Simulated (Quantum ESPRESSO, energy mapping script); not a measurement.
## Spin model of CrBr2 from collinear orders (strain in the xy plane -1 %)

How strongly do the moments of CrBr2 couple under PBE+U (3.5 eV), QE, GBRV? The plan is to run several orders and fit a Heisenberg model.

Calculated with Quantum ESPRESSO 7.5; PBE with U = 3.5 eV on Cr d, ortho-atomic projectors; plane waves, U on orthogonalised atomic orbitals unless named otherwise, collinear spin, no spin–orbit coupling.

## 1. The starting structure

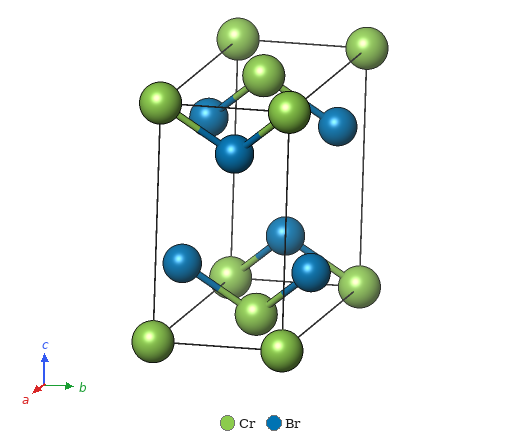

The starting structure, seen slightly off an axis (chromium green, bromine blue). This picture shows the conventional cell, with its axes. Bonds to atoms that aren't drawn are left out. Some periodic images of atoms are drawn too.

The cell comes from a database of computed structures, and need not be the one that the compound takes in experiment.

This cell differs from the given one by: strain in the xy plane -1 %. Atoms follow the cell and are not relaxed.

A Hubbard U penalises fractional filling of the shell. It raises the cost of virtual hops to the neighbours, so couplings that rest on such hops usually weaken. These runs use Quantum ESPRESSO.

## 2. Run 1 (parallel; cell A, 6 atoms)

Each cell gets its own parallel run on the same mesh, so that most of the mesh error cancels in the differences.

The potential files are GBRV's for PBE; pw.x takes the functional from them.

Input file pw.in:

```
&control
  calculation = 'scf'
  prefix = 'pw'
  outdir = './tmp/'
  pseudo_dir = './pseudo/'
  verbosity = 'low'
/
&system
  ibrav = 0
  nat = 6
  ntyp = 2
  ecutwfc = 45
  ecutrho = 360
  nbnd = 44
  occupations = 'smearing'
  smearing = 'fd'
  degauss = 0.00367493
  nspin = 2
  starting_magnetization(1) = 0.2143
/
&electrons
  conv_thr = 1.5e-08
  electron_maxstep = 120
  mixing_beta = 0.3
  mixing_mode = 'plain'
/
ATOMIC_SPECIES
  Cr 51.9961 Cr.upf
  Br 79.9040 Br.upf
CELL_PARAMETERS angstrom
  3.70722231 -1.81274445 0.00000000
  0.71957853 0.00000000 -6.46594600
  3.70722231 5.43823335 0.00000000
ATOMIC_POSITIONS crystal
  Cr 0.00000000 0.00000000 0.00000000
  Cr 0.50000000 0.00000000 0.50000000
  Br 0.96866100 0.76677200 0.32288700
  Br 0.46866100 0.76677200 0.82288700
  Br 0.53133900 0.23322800 0.17711300
  Br 0.03133900 0.23322800 0.67711300
K_POINTS automatic
  5 4 3 0 0 0
HUBBARD {ortho-atomic}
U Cr-3d 3.5
```

Launch:

```bash
> OMP_NUM_THREADS=1 mpirun -n 4 pw.x -nk 4 -in pw.in > pw.out
```

Log:

```text
Program PWSCF v.7.5 starts
[...]
unit-cell volume          =    1172.9348 (a.u.)^3
     number of atoms/cell      =            6
[...]
number of electrons       =        56.00
     number of Kohn-Sham states=           44
     kinetic-energy cutoff     =      45.0000  Ry
     charge density cutoff     =     360.0000  Ry
     scf convergence threshold =      1.5E-08
[...]
Exchange-correlation=  SLA  PW   PBX  PBC
[...]
Hubbard projectors: ortho-atomic
     Hubbard parameters of DFT+U (Dudarev formulation) in eV:
[...]
atomic species   magnetization
[...]
2 Sym. Ops., with inversion, found
[...]
number of k points=    31  Fermi-Dirac smearing, width (Ry)=  0.0037
[...]
Number of occupied Hubbard levels =    6.8000
     Atomic wfc used for Hubbard projectors are orthogonalized
[...]
iteration #  1     ecut=    45.00 Ry     beta= 0.30
[...]
Number of occupied Hubbard levels =    8.9172
[...]
total energy              =    -538.43880117 Ry
     estimated scf accuracy    <       0.33667094 Ry
     total magnetization       =     8.00 Bohr mag/cell
     absolute magnetization    =     8.50 Bohr mag/cell
     iteration #  2     ecut=    45.00 Ry     beta= 0.30
[...]
total energy              =    -538.49845013 Ry
     estimated scf accuracy    <       0.07529962 Ry
     total magnetization       =     8.00 Bohr mag/cell
     absolute magnetization    =     8.37 Bohr mag/cell
     iteration #  3     ecut=    45.00 Ry     beta= 0.30
[...]
total energy              =    -538.51859784 Ry
     estimated scf accuracy    <       0.02175421 Ry
     total magnetization       =     8.00 Bohr mag/cell
     absolute magnetization    =     8.46 Bohr mag/cell
     iteration #  4     ecut=    45.00 Ry     beta= 0.30
[...]
total energy              =    -538.52609983 Ry
     estimated scf accuracy    <       0.00689723 Ry
     total magnetization       =     8.00 Bohr mag/cell
     absolute magnetization    =     8.46 Bohr mag/cell
     iteration #  5     ecut=    45.00 Ry     beta= 0.30
[...]
total energy              =    -538.52672836 Ry
     estimated scf accuracy    <       0.00068386 Ry
     total magnetization       =     8.00 Bohr mag/cell
     absolute magnetization    =     8.49 Bohr mag/cell
     iteration #  6     ecut=    45.00 Ry     beta= 0.30
[...]
total energy              =    -538.52687906 Ry
     estimated scf accuracy    <       0.00008030 Ry
     total magnetization       =     8.00 Bohr mag/cell
     absolute magnetization    =     8.51 Bohr mag/cell
     iteration #  7     ecut=    45.00 Ry     beta= 0.30
[...]
total energy              =    -538.52690499 Ry
     estimated scf accuracy    <       0.00001427 Ry
     total magnetization       =     8.00 Bohr mag/cell
     absolute magnetization    =     8.50 Bohr mag/cell
     iteration #  8     ecut=    45.00 Ry     beta= 0.30
[...]
total energy              =    -538.52691109 Ry
     estimated scf accuracy    <       0.00000225 Ry
     total magnetization       =     8.00 Bohr mag/cell
     absolute magnetization    =     8.51 Bohr mag/cell
     iteration #  9     ecut=    45.00 Ry     beta= 0.30
[...]
total energy              =    -538.52691272 Ry
     estimated scf accuracy    <       0.00000128 Ry
     total magnetization       =     8.00 Bohr mag/cell
     absolute magnetization    =     8.50 Bohr mag/cell
     iteration # 10     ecut=    45.00 Ry     beta= 0.30
[...]
total energy              =    -538.52691329 Ry
     estimated scf accuracy    <       0.00000030 Ry
     total magnetization       =     8.00 Bohr mag/cell
     absolute magnetization    =     8.50 Bohr mag/cell
     iteration # 11     ecut=    45.00 Ry     beta= 0.30
[...]
total energy              =    -538.52691364 Ry
     estimated scf accuracy    <       0.00000005 Ry
     total magnetization       =     8.00 Bohr mag/cell
     absolute magnetization    =     8.50 Bohr mag/cell
     iteration # 12     ecut=    45.00 Ry     beta= 0.30
[...]
total energy              =    -538.52691377 Ry
     estimated scf accuracy    <       0.00000003 Ry
     total magnetization       =     8.00 Bohr mag/cell
     absolute magnetization    =     8.50 Bohr mag/cell
     iteration # 13     ecut=    45.00 Ry     beta= 0.30
[...]
Magnetic moment per site  (integrated on atomic sphere of radius R)
     atom   1 (R=0.253)  charge= 12.0672  magn=  3.5848
     atom   2 (R=0.253)  charge= 12.0672  magn=  3.5848
     atom   3 (R=0.253)  charge=  4.8235  magn= -0.0347
     atom   4 (R=0.253)  charge=  4.8236  magn= -0.0347
     atom   5 (R=0.253)  charge=  4.8236  magn= -0.0347
     atom   6 (R=0.253)  charge=  4.8235  magn= -0.0347
[...]
-0.004  0.028 -0.000  0.008  0.000
       0.000 -0.000  0.103 -0.000 -0.053
       0.002  0.008 -0.000  0.029  0.000
      -0.000  0.000 -0.053  0.000  0.049
     Number of occupied Hubbard levels =    8.8898
 ------ SPIN UP ------------
          k = 0.0000 0.0000 0.0000 (  5967 PWs)   bands (ev):
   -68.0396 -68.0390 -39.5424 -39.5299 -39.5295 -39.5282 -39.1779 -39.1777
   -10.9927 -10.3679 -10.3584 -10.2010  -1.0483  -0.9493   0.2494   0.4278
     0.5315   0.8036   1.2159   1.2735   1.5746   1.8598   1.9087   1.9554
     1.9606   2.2840   2.3879   2.5499   2.5775   2.6106   3.7560   3.7882
     6.2907   6.3106   7.4675   8.6800   8.9471   9.1007  11.0372  11.4161
    11.8956  13.3765  13.6836  13.7170
          k = 0.0928 0.1897 0.0103 (  5978 PWs)   bands (ev):
   -68.0394 -68.0391 -39.5391 -39.5327 -39.5295 -39.5286 -39.1778 -39.1778
   -10.8525 -10.5417 -10.3220 -10.2334  -0.6622  -0.4749   0.0894   0.4251
     0.5123   0.7196   0.8694   0.9600   1.2722   1.4940   1.7742   2.1084
     2.1283   2.3363   2.3415   2.5518   2.6851   2.9489   3.5570   3.6662
     6.0447   6.1667   8.5098   9.3272   9.4032   9.4295  11.1741  11.7218
    11.9454  12.3860  13.1226  13.2686
          k = 0.0000 0.0000-0.1596 (  5986 PWs)   bands (ev):
[...]
12.2659  12.5469  12.8784  13.6494
          k = 0.0928 0.1897-0.1492 (  5972 PWs)   bands (ev):
[...]
12.1727  12.2143  12.8696  12.9397
          k =-0.0928-0.1897-0.1699 (  5989 PWs)   bands (ev):
[...]
11.9969  12.5261  12.9393  13.0364
          k = 0.0000 0.0000 0.3191 (  6012 PWs)   bands (ev):
[...]
11.9590  12.4206  13.2470  13.4983
          k = 0.0928 0.1897 0.3294 (  5992 PWs)   bands (ev):
[...]
12.1164  12.3830  12.7506  13.0868
          k = 0.1670-0.1138 0.0186 (  5978 PWs)   bands (ev):
[...]
12.0764  12.6298  13.2308  13.2586
          k = 0.2597 0.0759 0.0289 (  5982 PWs)   bands (ev):
[...]
11.6440  12.0944  12.3626  12.8090
          k = 0.0742-0.3035 0.0083 (  5981 PWs)   bands (ev):
[...]
12.1246  12.4504  12.6930  13.0193
          k = 0.1670-0.1138-0.1410 (  5987 PWs)   bands (ev):
[...]
k = 0.2597 0.0759-0.1306 (  5979 PWs)   bands (ev):
[...]
k = 0.0742-0.3035-0.1513 (  5970 PWs)   bands (ev):
[...]
k = 0.1670-0.1138 0.3377 (  5989 PWs)   bands (ev):
[...]
[... cut ...]
[...]
k = 0.0928 0.1897-0.1492 (  5972 PWs)   bands (ev):
[...]
k =-0.0928-0.1897-0.1699 (  5989 PWs)   bands (ev):
[...]
k = 0.0000 0.0000 0.3191 (  6012 PWs)   bands (ev):
[...]
k = 0.0928 0.1897 0.3294 (  5992 PWs)   bands (ev):
[...]
k = 0.1670-0.1138 0.0186 (  5978 PWs)   bands (ev):
[...]
k = 0.2597 0.0759 0.0289 (  5982 PWs)   bands (ev):
[...]
k = 0.0742-0.3035 0.0083 (  5981 PWs)   bands (ev):
[...]
k = 0.1670-0.1138-0.1410 (  5987 PWs)   bands (ev):
[...]
k = 0.2597 0.0759-0.1306 (  5979 PWs)   bands (ev):
[...]
k = 0.0742-0.3035-0.1513 (  5970 PWs)   bands (ev):
[...]
k = 0.1670-0.1138 0.3377 (  5989 PWs)   bands (ev):
[...]
k = 0.2597 0.0759 0.3480 (  5982 PWs)   bands (ev):
[...]
k = 0.0742-0.3035 0.3274 (  5979 PWs)   bands (ev):
[...]
k = 0.1670-0.1138 0.1781 (  5996 PWs)   bands (ev):
[...]
k = 0.2597 0.0759 0.1885 (  5977 PWs)   bands (ev):
[...]
k = 0.0742-0.3035 0.1678 (  5977 PWs)   bands (ev):
[...]
k = 0.3339-0.2276 0.0372 (  5969 PWs)   bands (ev):
[...]
k = 0.3339-0.2276-0.1224 (  5967 PWs)   bands (ev):
[...]
k = 0.4267-0.0379-0.1121 (  5977 PWs)   bands (ev):
[...]
k = 0.2412-0.4174-0.1327 (  5977 PWs)   bands (ev):
[...]
k = 0.4267-0.0379 0.3666 (  5975 PWs)   bands (ev):
[...]
12.9070  13.1457  13.2975  13.7354
          k = 0.2412-0.4174 0.3459 (  5970 PWs)   bands (ev):
[...]
13.1110  13.2140  13.3181  13.7161
          k = 0.3339-0.2276 0.1967 (  5982 PWs)   bands (ev):
[...]
12.2843  13.3544  13.5749  13.5878
          k = 0.4267-0.0379 0.2070 (  5979 PWs)   bands (ev):
[...]
12.5945  12.9268  13.2481  13.5624
          k = 0.2412-0.4174 0.1864 (  5976 PWs)   bands (ev):
   -64.0763 -64.0759 -35.8971 -35.8863 -35.8794 -35.8770 -34.7399 -34.7378
   -10.5426 -10.4576 -10.3950 -10.2697  -0.1896  -0.0808   0.3906   0.4176
     0.9845   1.4818   1.5391   1.5769   1.8421   1.8472   1.8653   2.2613
     7.9189   8.1141   8.3154   8.4295   8.7976   8.9083   9.1399   9.2134
     9.2416   9.5584  10.0413  10.2301  10.3024  11.0864  12.2846  12.5997
    12.6812  13.1480  13.3533  13.5227
     the Fermi energy is     4.8062 ev
!    total energy              =    -538.52691389 Ry
     estimated scf accuracy    <          4.7E-09 Ry
     smearing contrib. (-TS)   =      -0.00000000 Ry
     internal energy E=F+TS    =    -538.52691389 Ry
     The total energy is F=E-TS. E is the sum of the following terms:
     one-electron contribution =    -346.89217612 Ry
     hartree contribution      =     188.76364235 Ry
     xc contribution           =    -149.95771446 Ry
     ewald contribution        =    -230.56243558 Ry
     Hubbard energy            =       0.12176992 Ry
     total magnetization       =     8.00 Bohr mag/cell
     absolute magnetization    =     8.50 Bohr mag/cell
     convergence has been achieved in  13 iterations
=------------------------------------------------------------------------------=
   JOB DONE.
=------------------------------------------------------------------------------=
```

The job ended after 2.2 min (4 MPI ranks of Arm Neoverse V1, shared host; peak memory 1.2 GiB; 9 min of CPU time).

Spin moment in the sphere by atom:

```
atom  spin moment in the sphere (μB)
 Cr1                            3.58
 Cr2                            3.58
 Br3                           -0.03
 Br4                           -0.03
 Br5                           -0.03
 Br6                           -0.03
```

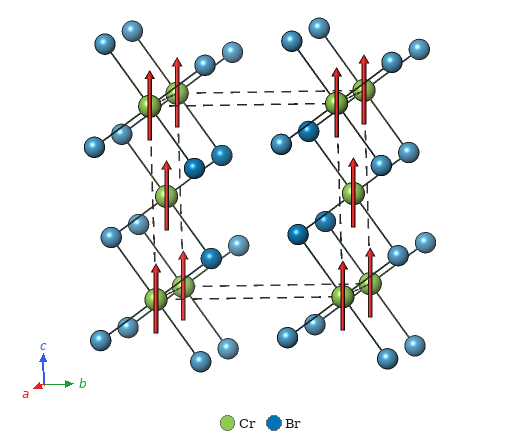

Spin moment in the sphere as arrows, the longest 3.58 μB. Up and down stand for the sign. Arrows give size and sign along the axis of quantisation, drawn up and down the page. Some periodic images of atoms are drawn too.

The run ends ferromagnetic.

## 3. Order 2: compensated +−, cell A of 6 atoms

This order reverses 2 of the 2 neighbours at 3.62 Å, 2 of the 4 neighbours at 4.13 Å and 0 of the 2 neighbours at 6.51 Å, counted for an average magnetic atom.

Changes to pw.in since step 2:

```diff
@@ -10,6 +10,6 @@
   nat = 6
-  ntyp = 2
+  ntyp = 3
   ecutwfc = 45
   ecutrho = 360
-  nbnd = 44
+  nbnd = 40
   occupations = 'smearing'
@@ -19,2 +19,3 @@
   starting_magnetization(1) = 0.2143
+  starting_magnetization(2) = -0.2143
 /
@@ -27,3 +28,4 @@
 ATOMIC_SPECIES
-  Cr 51.9961 Cr.upf
+  Cr1 51.9961 Cr.upf
+  Cr2 51.9961 Cr.upf
   Br 79.9040 Br.upf
@@ -34,4 +36,4 @@
 ATOMIC_POSITIONS crystal
-  Cr 0.00000000 0.00000000 0.00000000
-  Cr 0.50000000 0.00000000 0.50000000
+  Cr1 0.00000000 0.00000000 0.00000000
+  Cr2 0.50000000 0.00000000 0.50000000
   Br 0.96866100 0.76677200 0.32288700
@@ -43,2 +45,3 @@
 HUBBARD {ortho-atomic}
-U Cr-3d 3.5
+U Cr1-3d 3.5
+U Cr2-3d 3.5
```

Log:

```text
[banner, memory and clock lines left out]
Program PWSCF v.7.5 starts
[...]
unit-cell volume          =    1172.9348 (a.u.)^3
     number of atoms/cell      =            6
[...]
number of electrons       =        56.00
     number of Kohn-Sham states=           40
     kinetic-energy cutoff     =      45.0000  Ry
     charge density cutoff     =     360.0000  Ry
     scf convergence threshold =      1.5E-08
[...]
Exchange-correlation=  SLA  PW   PBX  PBC
[...]
Hubbard projectors: ortho-atomic
     Hubbard parameters of DFT+U (Dudarev formulation) in eV:
[...]
atomic species   magnetization
[...]
2 Sym. Ops., with inversion, found
[...]
number of k points=    31  Fermi-Dirac smearing, width (Ry)=  0.0037
[...]
Number of occupied Hubbard levels =    6.8000
     Atomic wfc used for Hubbard projectors are orthogonalized
[...]
iteration #  1     ecut=    45.00 Ry     beta= 0.30
[...]
Number of occupied Hubbard levels =    8.9335
[...]
total energy              =    -538.44246728 Ry
     estimated scf accuracy    <       0.33173755 Ry
     total magnetization       =     0.00 Bohr mag/cell
     absolute magnetization    =     8.37 Bohr mag/cell
     iteration #  2     ecut=    45.00 Ry     beta= 0.30
[...]
total energy              =    -538.49821364 Ry
     estimated scf accuracy    <       0.07698580 Ry
     total magnetization       =    -0.00 Bohr mag/cell
     absolute magnetization    =     8.28 Bohr mag/cell
     iteration #  3     ecut=    45.00 Ry     beta= 0.30
[...]
total energy              =    -538.51816854 Ry
     estimated scf accuracy    <       0.02175370 Ry
     total magnetization       =     0.00 Bohr mag/cell
     absolute magnetization    =     8.39 Bohr mag/cell
[...]
total energy              =    -538.52773187 Ry
[...]
iteration # 13     ecut=    45.00 Ry     beta= 0.30
[...]
total energy              =    -538.52773197 Ry
     estimated scf accuracy    <       0.00000002 Ry
     total magnetization       =     0.00 Bohr mag/cell
     absolute magnetization    =     8.44 Bohr mag/cell
     iteration # 14     ecut=    45.00 Ry     beta= 0.30
[...]
Magnetic moment per site  (integrated on atomic sphere of radius R)
     atom   1 (R=0.253)  charge= 12.0661  magn=  3.5713
     atom   2 (R=0.253)  charge= 12.0661  magn= -3.5713
[...]
-10.9816 -10.3859 -10.3700 -10.2104  -0.7892  -0.6537   0.2955   0.6776
     0.8397   1.0843   1.2900   1.7421   1.8908   2.0155   2.1468   2.5467
[...]
k = 0.0928 0.1897 0.0103 (  5978 PWs)   bands (ev):
[...]
k = 0.0000 0.0000-0.1596 (  5986 PWs)   bands (ev):
[...]
k = 0.0928 0.1897-0.1492 (  5972 PWs)   bands (ev):
[...]
k =-0.0928-0.1897-0.1699 (  5989 PWs)   bands (ev):
[...]
k = 0.0000 0.0000 0.3191 (  6012 PWs)   bands (ev):
[...]
k = 0.1670-0.1138 0.0186 (  5978 PWs)   bands (ev):
[...]
k = 0.0742-0.3035 0.0083 (  5981 PWs)   bands (ev):
[...]
k = 0.1670-0.1138-0.1410 (  5987 PWs)   bands (ev):
[...]
k = 0.2597 0.0759-0.1306 (  5979 PWs)   bands (ev):
[...]
k = 0.0742-0.3035-0.1513 (  5970 PWs)   bands (ev):
[...]
[... cut ...]
[...]
------ SPIN DOWN ----------
[...]
k = 0.0000 0.0000-0.1596 (  5986 PWs)   bands (ev):
[...]
k = 0.0928 0.1897-0.1492 (  5972 PWs)   bands (ev):
[...]
k =-0.0928-0.1897-0.1699 (  5989 PWs)   bands (ev):
[...]
k = 0.1670-0.1138 0.0186 (  5978 PWs)   bands (ev):
[...]
k = 0.1670-0.1138-0.1410 (  5987 PWs)   bands (ev):
[...]
k = 0.2597 0.0759-0.1306 (  5979 PWs)   bands (ev):
[...]
k = 0.0742-0.3035-0.1513 (  5970 PWs)   bands (ev):
[...]
k = 0.2597 0.0759 0.3480 (  5982 PWs)   bands (ev):
[...]
k = 0.2597 0.0759 0.1885 (  5977 PWs)   bands (ev):
[...]
k = 0.3339-0.2276-0.1224 (  5967 PWs)   bands (ev):
[...]
k = 0.4267-0.0379-0.1121 (  5977 PWs)   bands (ev):
[...]
k = 0.2412-0.4174-0.1327 (  5977 PWs)   bands (ev):
[...]
k = 0.4267-0.0379 0.2070 (  5979 PWs)   bands (ev):
[...]
k = 0.2412-0.4174 0.1864 (  5976 PWs)   bands (ev):
[...]
2.4008   2.4805   2.6773   3.4578   6.0166   8.2595   8.3308   8.6189
     8.9645   9.2312   9.5253   9.6242  10.1115  10.7379  12.0967  12.3033
     the Fermi energy is     4.6997 ev
!    total energy              =    -538.52773203 Ry
     estimated scf accuracy    <          2.2E-09 Ry
     smearing contrib. (-TS)   =      -0.00000000 Ry
     internal energy E=F+TS    =    -538.52773203 Ry
     The total energy is F=E-TS. E is the sum of the following terms:
     one-electron contribution =    -346.87633908 Ry
     hartree contribution      =     188.73921515 Ry
     xc contribution           =    -149.95160033 Ry
     ewald contribution        =    -230.56243558 Ry
     Hubbard energy            =       0.12342781 Ry
     total magnetization       =     0.00 Bohr mag/cell
     absolute magnetization    =     8.44 Bohr mag/cell
     convergence has been achieved in  14 iterations
```

The job ended after 2.2 min (4 MPI ranks; peak memory 1.2 GiB; 8.8 min of CPU time).

Spin moment in the sphere by atom:

```
atom  spin moment in the sphere (μB)
 Cr1                            3.57
 Cr2                           -3.57
 Br3                           -0.01
 Br4                            0.01
 Br5                            0.01
 Br6                           -0.01
```

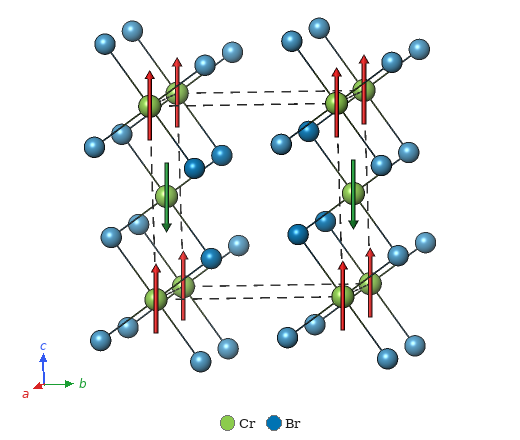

Spin moment in the sphere as arrows, the longest 3.57 μB. Up and down stand for the sign. Arrows give size and sign along the axis of quantisation, drawn up and down the page. The two directions have two colours. Some periodic images of atoms are drawn too.

The run ends antiferromagnetic, 5.57 meV a magnetic atom below the parallel order of its cell, a difference that unlike orbital or electronic states can set, not exchange alone.

## 4. Run 3 (parallel; cell B, 6 atoms)

The parallel order again, as the reference for this cell.

This run holds the same structure in another cell (a 4.127 → 3.625 Å, b 6.506 → 7.350 Å, c 6.582 → 7.414 Å, α 86.4 → 114.0°, β 81.8 → 90.0°, γ 84.3 → 104.3°).

Input file pw.in:

```
&control
  calculation = 'scf'
  prefix = 'pw'
  outdir = './tmp/'
  pseudo_dir = './pseudo/'
  verbosity = 'low'
/
&system
  ibrav = 0
  nat = 6
  ntyp = 2
  ecutwfc = 45
  ecutrho = 360
  nbnd = 44
  occupations = 'smearing'
  smearing = 'fd'
  degauss = 0.00367493
  nspin = 2
  starting_magnetization(1) = 0.2143
/
&electrons
  conv_thr = 1.5e-08
  electron_maxstep = 120
  mixing_beta = 0.3
  mixing_mode = 'plain'
/
ATOMIC_SPECIES
  Cr 51.9961 Cr.upf
  Br 79.9040 Br.upf
CELL_PARAMETERS angstrom
  0.00000000 -3.62548890 0.00000000
  -2.98764378 1.81274445 -6.46594600
  7.41444462 0.00000000 0.00000000
ATOMIC_POSITIONS crystal
  Cr 0.00000000 0.00000000 0.00000000
  Cr 0.50000000 0.00000000 0.50000000
  Br 0.88338600 0.76677200 0.52916000
  Br 0.38338600 0.76677200 0.02916000
  Br 0.61661400 0.23322800 0.97084000
  Br 0.11661400 0.23322800 0.47084000
K_POINTS automatic
  6 6 3 0 0 0
HUBBARD {ortho-atomic}
U Cr-3d 3.5
```

Log:

```text
[banner, memory and clock lines left out]
Program PWSCF v.7.5 starts
[...]
unit-cell volume          =    1172.9348 (a.u.)^3
     number of atoms/cell      =            6
[...]
number of electrons       =        56.00
     number of Kohn-Sham states=           44
     kinetic-energy cutoff     =      45.0000  Ry
     charge density cutoff     =     360.0000  Ry
[...]
The total energy is F=E-TS. E is the sum of the following terms:
     one-electron contribution =    -346.89207223 Ry
     hartree contribution      =     188.76366589 Ry
     xc contribution           =    -149.95780061 Ry
     ewald contribution        =    -230.56243558 Ry
     Hubbard energy            =       0.12175656 Ry
     total magnetization       =     8.00 Bohr mag/cell
     absolute magnetization    =     8.50 Bohr mag/cell
     convergence has been achieved in  13 iterations
[key lines of the parts left out:]
!    total energy              =    -538.52688598 Ry
the Fermi energy is     4.8155 ev
```

Wall time 2.2 min (4 MPI ranks); peak memory 1.2 GiB.

The run ends ferromagnetic. For each magnetic atom its energy differs from the parallel run of the first cell by 0.19 meV, an error that one common reference would have brought in.

[end of part 1 of 2]

[Logs and program files are shortened in this print: banners, set-up blocks, solver, clock and traceback lines can be left out without a mark of their own.]

[Logs are printed without paths, hosts, clocks, repeated set-up lines and the standing remarks that a program may print on its own settings, such as how far it seeks lower states.]

[Hosts, paths, dates, database ids (printed as entryN), source tags and the programs' standing remarks are cut or masked in the printed files.]

[Where a cell is said to come from a database of computed structures, the database is the Materials Project.]
